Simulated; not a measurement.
# Electron bands of Bi₂Se₃

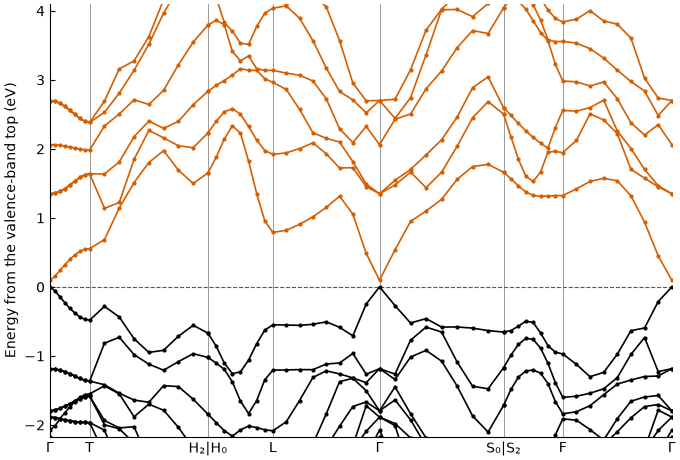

Paraguanajuatite (Bi₂Se₃) in the trigonal space group R3̄m, a = 4.143 Å and c = 28.636 Å. The plot shows bands calculated with the LDA functional (a plane-wave cutoff of 420 eV and 12 × 12 × 12 k-points). Dots are the computed points. Zero is the top of the valence band.

Both band edges lie at Γ on this path. The smallest gap on the path, 0.10 eV, is a vertical one to within 0.01 eV. The run leaves out spin–orbit coupling, which for Bi splits and shifts bands noticeably.

Measured cost of the runs behind these results (LDA, Bi2Se3, 5 atoms, k-mesh 12×12×12, cutoff 420 eV), all on 4 threads of Arm Neoverse V1, shared host:

| run | dense mesh | wall time |
| --- | --- | --- |
| relaxation of atoms | – | 90 s |
| SCF, dense-mesh levels and bands, from a saved state | 12×12×12 | 30 s |
